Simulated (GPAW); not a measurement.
# Se K ELNES/XANES of RbCo2Se2 (I4/mmm) from DFT, part 2 of 3

What does one-electron theory with a core hole give for the Se K edge of RbCo2Se2 (I4/mmm)?

GPAW 26.7.0; X-ray absorption from dipole matrix elements to empty bands, plane-wave PAW LDA.

So far. Step 2 (The field without a hole): The mesh shows no gap, so the system is treated as a metal and the core electron is put at the Fermi level (neutral cell).

## Step 4: Spectrum with XCH, Se atom 2

The holes are 5.5 Å apart. In GPAW the data set carries the hole's charge, so charge=0 means a charged cell and charge=-1 a neutral one. The excited electron is kept in the cell, where it fills the lowest empty states and screens the hole. After the field has converged, empty bands are computed with the density fixed and the dipole matrix elements are summed.

The absorber has 4 Co at 2.36 Å (4-fold, site symmetry 4mm).

The input, xas.py:

```python
import numpy as np
from ase import Atoms
from ase.parallel import parprint, paropen
from gpaw import GPAW, PW, FermiDirac, Mixer, MixerDif, setup_paths
from gpaw.test import gen
setup_paths.insert(0, '.')
gen('Se', name='fch1s', xcname='LDA', corehole=(1, 0, 1), write_xml=True)
from gpaw.mpi import world
world.barrier()

atoms = Atoms('Rb2Se4Co4',
    cell=[[3.91743, -3.91743, 0],
     [3.91743, 3.91743, 0],
     [-1.958715, 1.958715, 6.976112]],
    scaled_positions=[[0, 0, 0],
     [0.5, 0.5, 0],
     [0.655915, 0, 0.31183],
     [0.155915, 0.5, 0.31183],
     [0.344085, 0, 0.68817],
     [0.844085, 0.5, 0.68817],
     [0.5, 0.25, 0.5],
     [0, 0.75, 0.5],
     [0, 0.25, 0.5],
     [0.5, 0.75, 0.5]],
    magmoms=[0.0, 0.0, 0.0, 0.0, 0.0, 0.0, 3.0, 3.0, -3.0, -3.0],
    pbc=True)
atoms.calc = calc = GPAW(legacy_gpaw=True, mode=PW(430, force_complex_dtype=True), xc='LDA', setups={2: 'fch1s'},
    kpts={'size': (3, 3, 3), 'gamma': True}, occupations=FermiDirac(0.1),
    charge=-1, mixer=MixerDif(0.05, 8, 50), maxiter=150,
    convergence={'density': 0.0001, 'eigenstates': 1e-6}, txt='scf.txt')
energy = atoms.get_potential_energy() + calc.get_reference_energy()
ef = calc.get_fermi_level()
out = dict(energy=energy, fermi=ef, forces=atoms.get_forces().tolist(), magmoms=atoms.get_magnetic_moments().tolist())
parprint(f'all-electron energy {energy:.4f} eV, Fermi level {ef:.4f} eV')
ev = np.array([[calc.get_eigenvalues(k, s) for k in range(len(calc.get_ibz_k_points()))] for s in range(calc.get_number_of_spins())])
out['homo'], out['lumo'], out['counts'] = ev[ev < ef].max(), ev[ev > ef].min(), sorted(set((ev < ef).sum((0, 2)).tolist()))
out['filled'] = (ev[:, 0] < ef).sum(1).tolist()

from ase.units import Ha
from gpaw.xas import dipole_matrix_elements
nb = int(calc.get_number_of_electrons() / 2) + 150
top, nb = nb, nb + 8 + nb // 12
nscf = calc.fixed_density(kpts={'size': (4, 3, 4), 'gamma': True}, nbands=nb,
    convergence={'bands': top, 'eigenstates': 5e-3}, maxiter=60, txt='nscf.txt')
cell = atoms.cell.array
ops = [cell.T @ U.T @ np.linalg.inv(cell.T) for U in nscf.wfs.kd.symmetry.op_scc]
E = np.arange(-6, 34, 0.1)
fwhm = np.interp(E, [4, 25], [2.33, 3.5])
Y, X, zero, highest = 0, 0, 1e9, 1e9
for spin in range(nscf.get_number_of_spins()):
    wfs = nscf.wfs
    mine = wfs.bd.get_slice()  # this rank's bands
    A = dipole_matrix_elements(wfs.setups[2])
    eps = np.zeros((wfs.kd.nibzkpts, nb))
    d = np.zeros((3, A.shape[1], wfs.kd.nibzkpts, nb), complex)
    for kpt in wfs.kpt_u:
        if kpt.s == spin and 2 in kpt.P_ani:
            eps[kpt.k, mine] = kpt.eps_n * Ha
            d[:, :, kpt.k, mine] = (kpt.weight * wfs.nspins / 2) ** 0.5 * np.inner(A, kpt.P_ani[2])
    world.sum(eps)
    world.sum(d)
    T = np.einsum('amkn,bmkn->abkn', d, d.conj()).real
    T = sum(np.einsum('ai,ijkn,bj->abkn', R, T, R) for R in ops) / len(ops)
    empty = eps > ef
    zero, highest = min(zero, eps[empty].min()), min(highest, eps[:, top - 1].min())
    lines = [(eps, T, empty)] if spin == 0 else lines + [(eps, T, empty)]
for eps, T, empty in lines:
    f = np.einsum('aakn->akn', T).reshape(3, -1)
    x = eps.ravel() - zero
    w = np.interp(x, E, fwhm) / 2.35482
    g = np.exp(-0.5 * ((E[:, None] - x) / w) ** 2) / (w * (2 * np.pi) ** 0.5)
    Y = Y + (f * empty.ravel()) @ g.T
    X = X + (f * ~empty.ravel()) @ g.T
out.update(E=E.round(2).tolist(), xas=Y.tolist(), xes=X.tolist(), zero=zero, valid=highest - zero, nk=len(eps), nb=nb)
for i in range(0, len(E), 10):
    parprint(f'{E[i]:7.2f}', *(f'{v:10.3e}' for v in Y[:, i]))
import json
with paropen('out.json', 'w') as f:
    json.dump(out, f)
```

The run is started by

```sh
$ OMP_NUM_THREADS=1 mpirun -n 4 gpaw python xas.py
```

Numbers of over 12 decimals in the logs are rounded to 6 here.

The log of the run:

```text
Input parameters:
  charge: -1
  convergence: {density: 0.0001,
                eigenstates: 1e-06}
  kpts: {gamma: True,
         size: (3, 3, 3)}
  maxiter: 150
  mixer: {backend: pulay,
          beta: 0.05,
          method: difference,
          nmaxold: 8,
          weight: 50}
  mode: {ecut: 430.0,
         force_complex_dtype: True,
         name: pw}
  occupations: {fixmagmom: False,
                name: fermi-dirac,
                width: 0.1}
  setups: {2: fch1s}

Initialize ...

[... PAW data sets ...]

Reference energy: -564754.092248  # eV

Spin-polarized calculation.
Initial magnetic moment: 0.000000

[... convergence settings ...]
Symmetries present (total): 2
  [... symmetry matrices ...]

27 k-points: 3 x 3 x 3 Monkhorst-Pack grid
10 k-points in the irreducible part of the Brillouin zone
       k-points in crystal coordinates                weights
   0:     0.00000000    0.00000000    0.00000000          1/27
   1:     0.00000000    0.00000000    0.33333333          2/27
   2:     0.00000000    0.33333333    0.00000000          2/27
   3:     0.00000000    0.33333333    0.33333333          4/27
   4:     0.33333333   -0.33333333    0.00000000          4/27
   5:     0.33333333   -0.33333333    0.33333333          2/27
   6:     0.33333333    0.00000000    0.00000000          4/27
   7:     0.33333333    0.00000000    0.33333333          2/27
   8:     0.33333333    0.33333333    0.00000000          4/27
   9:     0.33333333    0.33333333    0.33333333          2/27

Wave functions: Plane wave expansion
  Cutoff energy: 430.000 eV
  Number of coefficients (min, max): 4323, 4365
  Pulay-stress correction: 0.000000 eV/Ang^3 (de/decut=0.000000)
  Using FFTW library
  Wavefunction extrapolation:
    Improved wavefunction reuse through dual PAW basis

Occupation numbers: Fermi-Dirac:
  width: 0.1000  # eV

Eigensolver
   Davidson(niter=2)

Densities:
  Coarse grid: 36*27*36 grid
  Fine grid: 72*54*72 grid
  Total Charge: 0.000000

Density mixing:
  Method: difference
  Backend: pulay
  Linear mixing parameter: 0.05
  old densities: 8
  Width of damping distribution: 1.1
  Damping of long wavelength oscillations: 50

[... Hamiltonian set-up ...]
Number of atoms: 10
Number of atomic orbitals: 62
Number of bands in calculation: 52
Number of valence electrons: 79
Bands to converge: occupied

... initialized

Initializing position-dependent things.

Density initialized from atomic densities
Creating initial wave functions:
  52 bands from LCAO basis set

               Co
        Se        Se
         Co        Co
             Coe

            Se
        Rb        Rb

Atomic positions and initial magnetic moments

Positions:
   0 Rb     0.000000    0.000000    0.000000    ( 0.0000,  0.0000,  0.0000)
   1 Rb     3.917430    0.000000    0.000000    ( 0.0000,  0.0000,  0.0000)
   2 Se     1.958715   -1.958715    2.175361    ( 0.0000,  0.0000,  0.0000)
   3 Se     1.958715    1.958715    2.175361    ( 0.0000,  0.0000,  0.0000)
   4 Se    -0.000000    0.000000    4.800751    ( 0.0000,  0.0000,  0.0000)
   5 Se     3.917430    0.000000    4.800751    ( 0.0000,  0.0000,  0.0000)
   6 Co     1.958715    0.000000    3.488056    ( 0.0000,  0.0000,  3.0000)
   7 Co     1.958715    3.917430    3.488056    ( 0.0000,  0.0000,  3.0000)
   8 Co     0.000000    1.958715    3.488056    ( 0.0000,  0.0000, -3.0000)
   9 Co     3.917430    1.958715    3.488056    ( 0.0000,  0.0000, -3.0000)

Unit cell:
           periodic     x           y           z      points  spacing
  1. axis:    yes    3.917430   -3.917430    0.000000    36     0.1430
  2. axis:    yes    3.917430    3.917430    0.000000    27     0.2052
  3. axis:    yes   -1.958715    1.958715    6.976112    36     0.1938

  Lengths:   5.540083   5.540083   7.505949
  Angles:   90.000000 111.656801  90.000000

Effective grid spacing dv^(1/3) = 0.1829

[...]
Energy contributions relative to reference atoms: (reference = -564754.092248)

Kinetic:        +94.327991
Potential:      -82.630094
External:        +0.000000
XC:            -116.679937
Entropy (-ST):   -0.491980
Local:           +0.560187
SIC:             +0.000000
--------------------------
Free energy:   -104.913834
Extrapolated:  -104.667844

Spin contamination: 1.207603 electrons
Showing only first 2 kpts
                      Up                     Down
 Kpt  Band  Eigenvalues  Occupancy  Eigenvalues  Occupancy
  0    37      6.16823    0.99808      6.17091    0.99803
  0    38      6.69197    0.73413      6.70317    0.71171
  0    39      6.76754    0.56464      6.77440    0.54770
  0    40      6.78744    0.51525      6.79410    0.49860

  1    37      6.18871    0.99764      6.19129    0.99758
  1    38      6.19955    0.99737      6.19609    0.99746
  1    39      6.69323    0.73167      6.70442    0.70913
  1    40      6.77166    0.55449      6.77847    0.53759

Fermi level: 6.79354

No gap
No difference between direct/indirect transitions

Forces in eV/Ang:
  0 Rb    0.00000    0.00000   -0.07468
  1 Rb    0.00000    0.00000   -0.11188
  2 Se    0.00000    0.00000   -0.45640
  3 Se    0.00000    0.00000    0.78647
  4 Se    0.00000    0.00000   -0.64158
  5 Se    0.00000    0.00000   -0.69917
  6 Co    0.00384    0.37988    0.29748
  7 Co   -0.00384   -0.37988    0.29748
  8 Co    0.38059    0.00389    0.29821
  9 Co   -0.38059   -0.00389    0.29821
Scalar-relativistic atomic LDA calculation for Se (Selenium, Z=34)
Core hole in 1s state (1s occupation: 1.0)
600 radial gridpoints.
|------------------------------------------------|
|------------------------------------------------|
[... the atom generator's iteration count ...]

Energy contributions:
-------------------------
Kinetic:    +1992.176532
XC:           -74.936171
Potential:  -3877.301897
-------------------------
Total:      -1960.061536

state      eigenvalue         ekin         rmax
-----------------------------------------------
1s^1.0 :  -473.814066   594.491378        0.029
2s^2.0 :   -62.777713   119.273514        0.162
2p^6.0 :   -56.419235   117.661311        0.128
3s^2.0 :    -8.945456    28.579454        0.490
3p^6.0 :    -6.765340    26.386029        0.482
3d^10.0:    -2.900021    21.587394        0.429
4s^2.0 :    -1.105925     4.504829        1.414
4p^4.0 :    -0.649487     3.202895        1.619
-----------------------------------------------
(units: Bohr and Hartree)

Generating PAW setup
Kinetic energy of the core from tauc = 1992.701230
Cutoffs:
rc(s)=1.600
rc(p)=1.900
rc(d)=1.600
rc(vbar)=1.440
rc(comp)=1.600
rc(nct)=1.900

Kinetic energy of the core states: 1970.355293
Charge: 1.0
Core electrons: 27.0
Valence electrons: 6.0
Pseudo-core charge: 0.688517
Shape function alpha=3.906
Pseudo-electron charge 7.123653
state    eigenvalue         norm
--------------------------------
4s(2) :    -1.105925     1.147115
*s    :    -0.105925
4p(4) :    -0.649487     1.035227
*p    :     0.350513
*d    :     0.000000
--------------------------------

Diagonalizing with gridspacing h=0.050

state   all-electron     PAW
-------------------------------
4s:      -1.105925    -1.106630
4p:      -0.649487    -0.650084
*d:                   -0.134651
*f:                   -0.017877
-------------------------------
<dir> UserWarning: Initial realspace grid (27,27,36) inconsistent with symmetries.
  warnings.warn(
<dir> UserWarning: Using symmetrized grid: (36,27,36).

  warnings.warn('Using symmetrized grid: ({},{},{}).\n'.format(*N_c))
<dir> UserWarning: Initial realspace grid (27,27,36) inconsistent with symmetries.
  warnings.warn(
<dir> UserWarning: Using symmetrized grid: (36,27,36).

  warnings.warn('Using symmetrized grid: ({},{},{}).\n'.format(*N_c))
<dir> UserWarning: Initial realspace grid (27,27,36) inconsistent with symmetries.
  warnings.warn(
<dir> UserWarning: Using symmetrized grid: (36,27,36).

  warnings.warn('Using symmetrized grid: ({},{},{}).\n'.format(*N_c))
<dir> UserWarning: Initial realspace grid (27,27,36) inconsistent with symmetries.
  warnings.warn(
<dir> UserWarning: Using symmetrized grid: (36,27,36).

  warnings.warn('Using symmetrized grid: ({},{},{}).\n'.format(*N_c))
all-electron energy -564858.7601 eV, Fermi level 6.7935 eV
  -6.00  5.247e-16  5.204e-16  3.993e-16
  -5.00  1.592e-13  1.581e-13  1.229e-13
  -4.00  1.769e-11  1.758e-11  1.377e-11
  -3.00  7.249e-10  7.211e-10  5.631e-10
  -2.00  1.109e-08  1.104e-08  8.443e-09
  -1.00  6.448e-08  6.427e-08  4.678e-08
  -0.00  1.470e-07  1.467e-07  9.848e-08
[...]
31.00  1.578e-07  1.578e-07  1.582e-07
  32.00  1.618e-07  1.618e-07  1.732e-07
  33.00  1.728e-07  1.728e-07  1.921e-07
[key lines of the parts left out:]
Converged after 39 iterations.
Dipole moment: (0.136822, -0.136822, -0.155217) |e|*Ang
```

Elapsed: 4 min, on 4 MPI ranks of Intel Xeon Platinum 8488C (Sapphire Rapids), shared host; peak memory 0.61 GiB.

The Se K spectrum, Se atom 2, excited-electron core hole (neutral cell) (energy from the lowest empty level; intensity scaled to a mean of 1 over the first 20 eV; polarised curves are means over the symmetry-equivalent atoms):

```csv
E (eV),isotropic,ε ⊥ c,ε ∥ c
-2.0,0.05,0.06,0.05
-0.5,0.52,0.58,0.41
1.0,0.69,0.78,0.51
2.5,0.60,0.57,0.67
4.0,1.11,1.07,1.19
5.5,1.70,1.74,1.63
7.0,1.73,1.79,1.60
8.5,1.23,1.25,1.21
10.0,0.84,0.78,0.96
11.5,0.67,0.67,0.67
13.0,0.62,0.67,0.53
14.5,0.77,0.80,0.71
16.0,0.93,0.95,0.90
17.5,1.07,1.06,1.09
19.0,1.08,1.03,1.17
20.5,0.95,0.94,0.96
22.0,0.83,0.85,0.79
23.5,0.81,0.81,0.80
25.0,0.83,0.82,0.85
26.5,0.88,0.88,0.89
28.0,0.89,0.89,0.88
29.5,0.85,0.86,0.84
31.0,0.84,0.84,0.84
```

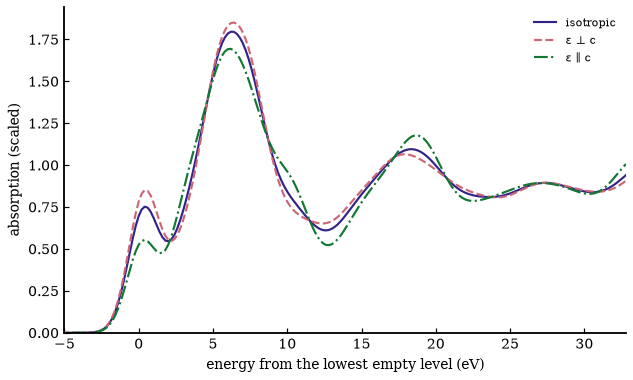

The Se K edge, Se atom 2, excited-electron core hole (neutral cell): main maxima at 6.2, 18.4 and 27.4 eV.

Main maxima below 30 eV (height): 0.4 eV (0.75), 6.2 eV (1.80), 18.4 eV (1.10) and 27.4 eV (0.89). A K edge sees empty p states; the first features are Se p mixed into the empty d states of the Co neighbours, and the broad ones above probably into the cations' higher empty bands.

The energy difference (zero at 12637 eV) isn't read as a photon energy: for so heavy an absorber the terms left out (the hole's spin, the functional's error) amount to tens of eV or more.

## Step 5: Cell without a hole, the energy reference

The cell and mesh change for the next run, so it gets a reference energy of its own.

The input, scf.py:

```python
import numpy as np
from ase import Atoms
from ase.parallel import parprint, paropen
from gpaw import GPAW, PW, FermiDirac, Mixer, MixerDif, setup_paths
from gpaw.test import gen
setup_paths.insert(0, '.')
gen('Se', name='nch1s', xcname='LDA', corehole=(1, 0, 0), write_xml=True)
from gpaw.mpi import world
world.barrier()

atoms = Atoms('RbSe2Co2',
    cell=[[0, -3.91743, 0],
     [-3.91743, 0, 0],
     [1.958715, -1.958715, -6.976112]],
    scaled_positions=[[0, 0, 0],
     [0.655915, 0.344085, 0.68817],
     [0.344085, 0.655915, 0.31183],
     [0.25, 0.25, 0.5],
     [0.75, 0.75, 0.5]],
    magmoms=[0.0, 0.0, 0.0, 3.0, -3.0],
    pbc=True)
atoms.calc = calc = GPAW(legacy_gpaw=True, mode=PW(430, force_complex_dtype=True), xc='LDA', setups={1: 'nch1s'},
    kpts={'size': (4, 4, 4), 'gamma': True}, occupations=FermiDirac(0.1),
    charge=0, mixer=MixerDif(0.05, 8, 50), maxiter=150,
    convergence={'density': 0.0001, 'eigenstates': 1e-6}, txt='scf.txt')
energy = atoms.get_potential_energy() + calc.get_reference_energy()
ef = calc.get_fermi_level()
out = dict(energy=energy, fermi=ef, forces=atoms.get_forces().tolist(), magmoms=atoms.get_magnetic_moments().tolist())
parprint(f'all-electron energy {energy:.4f} eV, Fermi level {ef:.4f} eV')
ev = np.array([[calc.get_eigenvalues(k, s) for k in range(len(calc.get_ibz_k_points()))] for s in range(calc.get_number_of_spins())])
out['homo'], out['lumo'], out['counts'] = ev[ev < ef].max(), ev[ev > ef].min(), sorted(set((ev < ef).sum((0, 2)).tolist()))
out['filled'] = (ev[:, 0] < ef).sum(1).tolist()
import json
with paropen('out.json', 'w') as f:
    json.dump(out, f)
```

The run is started by

```sh
$ OMP_NUM_THREADS=1 mpirun -n 4 gpaw python scf.py
```

The log of the run:

```text
Input parameters:
  convergence: {density: 0.0001,
                eigenstates: 1e-06}
  kpts: {gamma: True,
         size: (4, 4, 4)}
  maxiter: 150
  mixer: {backend: pulay,
          beta: 0.05,
          method: difference,
          nmaxold: 8,
          weight: 50}
  mode: {ecut: 430.0,
         force_complex_dtype: True,
         name: pw}
  occupations: {fixmagmom: False,
                name: fermi-dirac,
[...]
warnings.warn('Using symmetrized grid: ({},{},{}).\n'.format(*N_c))
<dir> UserWarning: Using symmetrized grid: (36,36,36).

  warnings.warn('Using symmetrized grid: ({},{},{}).\n'.format(*N_c))
<dir> UserWarning: Initial realspace grid (20,20,36) inconsistent with symmetries.
  warnings.warn(
<dir> UserWarning: Using symmetrized grid: (36,36,36).

  warnings.warn('Using symmetrized grid: ({},{},{}).\n'.format(*N_c))
all-electron energy -288747.6861 eV, Fermi level 6.6034 eV
[key lines of the parts left out:]
Converged after 27 iterations.
Dipole moment: (-0.000000, -0.000000, 0.000000) |e|*Ang
Free energy:    -30.174089
Fermi level: 6.60336
```

Run time: 40 s. Hardware: 4 MPI ranks; peak memory 0.42 GiB.

(Continued in part 3 of 3.)

[Banner, clock and machine lines of the logs are left out without a mark of their own.]

[Logs are printed without paths, hosts, clocks, repeated set-up lines and the standing remarks that a program may print on its own settings, such as how far it seeks lower states.]

[Hosts, paths, dates, database ids (printed as entryN), source tags and the programs' standing remarks are cut or masked in the printed files.]

[Lists of maxima count a maximum above −3 eV only where it reaches 4 % of the highest in the window and stands out from its surroundings by 2 % of it (1.5 % where it reaches 55 %); shoulders and weaker maxima are passed over, and of the rest the first, up to two pre-edge ones and the few strongest are named.]
